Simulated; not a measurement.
# SiMeCl3 (CH₃Cl₃Si): a short trajectory

What does SiMeCl3 (CH₃Cl₃Si) do in its first 15 fs at constant energy, with the temperature set to 1000 K?

Program: an electronic-structure code, Gaussian basis. Level of theory: BLYP/def2-SVP. These are calculated values, not measurements.

## 1. Structure used throughout

The geometry comes from an earlier relaxation with PBE0-D4/def2-SVP; it is a stationary point, not always the lowest conformer.

8 atoms, charge 0, spin multiplicity 1.

Atoms are counted from 1 here; the program's logs count them from 0.

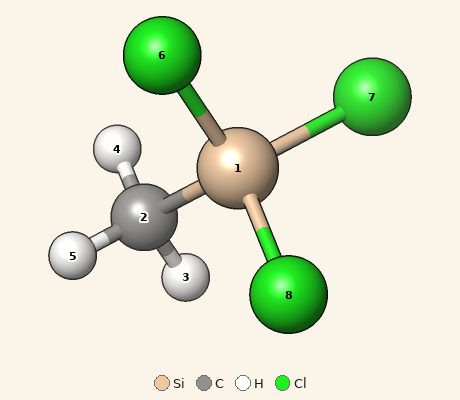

The structure; silicon light orange, carbon grey, hydrogen white, chlorine green; atoms are numbered from 1 in the order of the file.

## 2. The run

in.yaml

```yaml
crystal:
  periodic: [false, false, false]
  atoms:
    - {symbol: Si, position_ang: [-0.001924, 0.002393, -0.793470]}
    - {symbol: C, position_ang: [0.002532, -0.003174, 1.053455]}
    - {symbol: H, position_ang: [-1.030043, 0.019704, 1.432613]}
    - {symbol: H, position_ang: [0.540980, 0.878699, 1.431437]}
    - {symbol: H, position_ang: [0.499382, -0.911330, 1.426141]}
    - {symbol: Cl, position_ang: [1.917265, -0.032738, -1.521394]}
    - {symbol: Cl, position_ang: [-0.931766, 1.686789, -1.509455]}
    - {symbol: Cl, position_ang: [-0.996426, -1.640332, -1.519317]}
basis:
  gaussian: {orbitals: def2-SVP}
hamiltonian: {xc: {name: BLYP}}
md: {timestep: 0.5 fs, n_steps: 30, ensemble: nve, temperature: 1000, initial_velocities: maxwell_boltzmann, seed: 37}
scf: {omitted_lower_state_checks: [starts]}
```

Run with:

```
> dft run in.yaml --threads 2 --pin off --events-out ev --progress --plain --max-ram 4352MiB
```

The program printed, cut to the lines that bear on the results:

```text
Functional definition: BLYP
  name "BLYP"
  cite "Becke, Phys. Rev. A 38, 3098 (1988) doi:10.1103/PhysRevA.38.3098"
  cite "Lee, Yang & Parr, Phys. Rev. B 37, 785 (1988) doi:10.1103/PhysRevB.37.785"
[...]
1113 factors; their error is unknown
[...]
mean field -46519.59071197 eV, -1709.5634265540 hartree, gradient 3.6e-5 eV, S^2 0.000000; 0 other end points of the search recorded, 0 dependent functions left out
[...]
reference -46519.59103424 eV, -1709.5634383968 hartree; 37, 37 occupied and 64, 64 virtual orbitals, 1113 factors
md step     0: t =     0.00 fs  T =  1000.0 K  F+E_penalty+E_count = -46519.59071197 eV  E_kin = 0.775560 eV  conserved = -46518.81515198 eV  (26 SCF iters)
[...]
md step     7: t =     3.50 fs  T =   666.9 K  F+E_penalty+E_count = -46519.33089237 eV  E_kin = 0.517251 eV  conserved = -46518.81364160 eV  (28 SCF iters)
[...]
md step    14: t =     7.00 fs  T =   437.7 K  F+E_penalty+E_count = -46519.15295845 eV  E_kin = 0.339442 eV  conserved = -46518.81351676 eV  (29 SCF iters)
[...]
md step    21: t =    10.50 fs  T =   601.7 K  F+E_penalty+E_count = -46519.28121925 eV  E_kin = 0.466631 eV  conserved = -46518.81458824 eV  (28 SCF iters)
[...]
md step    28: t =    14.00 fs  T =   587.7 K  F+E_penalty+E_count = -46519.26995511 eV  E_kin = 0.455834 eV  conserved = -46518.81412069 eV  (28 SCF iters)
[...]
md step    29: t =    14.50 fs  T =   567.4 K  F+E_penalty+E_count = -46519.25414859 eV  E_kin = 0.440023 eV  conserved = -46518.81412559 eV  (28 SCF iters)
[...]
md step    30: t =    15.00 fs  T =   544.1 K  F+E_penalty+E_count = -46519.23607069 eV  E_kin = 0.421992 eV  conserved = -46518.81407884 eV  (12 SCF iters)
Total energy: -46519.23639320 eV, -1709.5504055790 hartree
Atom 0 at    -0.047040     0.039595    -0.729920 Å, force     1.422194    -1.896733    -0.239863 eV/Å
Atom 1 at    -0.035681    -0.085518     1.096521 Å, force    -1.075617    -0.001999     1.748397 eV/Å
Atom 2 at    -1.068902     0.026043     1.609281 Å, force     0.881001    -0.471598    -0.984459 eV/Å
Atom 3 at     0.502043     0.749151     1.607208 Å, force     0.494540    -0.450602    -0.262861 eV/Å
Atom 4 at     0.362763    -1.122303     1.324463 Å, force    -0.076500     0.870492     0.206054 eV/Å
Atom 5 at     1.889084     0.026717    -1.569304 Å, force     0.043861    -0.168127     0.398844 eV/Å
Atom 6 at    -0.844650     1.626447    -1.548136 Å, force    -1.459728     2.461884    -0.856274 eV/Å
Atom 7 at    -1.000574    -1.631516    -1.504795 Å, force    -0.229751    -0.343317    -0.009839 eV/Å
Dipole moment:    -0.114105     0.106033     0.476208 e Å
Checks for a lower state left out: starts
```

It took 67 s on 2 threads of Intel Xeon Platinum 8488C, shared host.

## 3. Frames and traces

One row in 2; energies are counted from the first frame:

```
time (fs)  T (K)  potential (meV)  conserved (meV)  Si1–Cl7 (Å)
      0.0   1000              0.0             0.00        2.053
      1.0    948             41.1             0.45        2.038
      2.0    835            129.5             1.22        2.024
      3.0    717            220.7             1.53        2.011
      4.0    622            294.3             1.46        1.998
      5.0    547            352.7             1.37        1.986
      6.0    484            401.3             1.39        1.976
      7.0    438            437.8             1.64        1.967
      8.0    428            445.8             1.96        1.960
      9.0    476            407.9             1.72        1.954
     10.0    563            339.9             0.88        1.950
     11.0    628            288.7             0.47        1.947
     12.0    641            279.2             0.80        1.947
     13.0    620            295.5             1.08        1.948
     14.0    588            320.8             1.03        1.951
     15.0    544            354.6             1.07        1.955
```

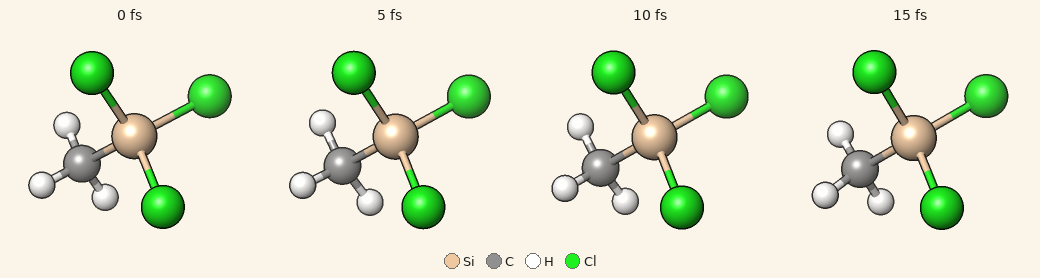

Four frames; sticks are those of the first frame.

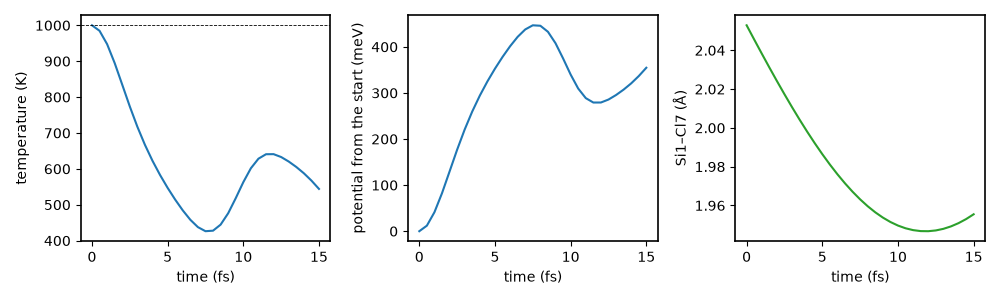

Temperature (the set value dashed), potential energy and the bond that swings most.

Positions (Å) and forces (eV/Å) at 15.0 fs:

```xyz
8

Si   -0.047    0.040   -0.730    1.422   -1.897   -0.240
C    -0.036   -0.086    1.097   -1.076   -0.002    1.748
H    -1.069    0.026    1.609    0.881   -0.472   -0.984
H     0.502    0.749    1.607    0.495   -0.451   -0.263
H     0.363   -1.122    1.324   -0.076    0.870    0.206
Cl    1.889    0.027   -1.569    0.044   -0.168    0.399
Cl   -0.845    1.626   -1.548   -1.460    2.462   -0.856
Cl   -1.001   -1.632   -1.505   -0.230   -0.343   -0.010
```

## 4. Summary of results

| quantity | value |
| --- | --- |
| length | 30 steps of 0.5 fs |
| temperature, first and last frame | 1000, 544 K |
| temperature, second half | mean 558 K, from 426 to 641 K |
| swing of the potential | 447 meV |
| largest change of the conserved energy | 1.96 meV |
| range of Si1–Cl7 | 1.947 to 2.053 Å |

The temperature starts at 1000 K and ranges from 426 to 1000 K; in so small a system it swings widely. The conserved energy moves by 1.96 meV, 0.4 % of the potential's swing, so the step is short enough for this stretch. Si1–Cl7 swings most, by 0.11 Å; no bond breaks. A run of 15 fs gives no averages.
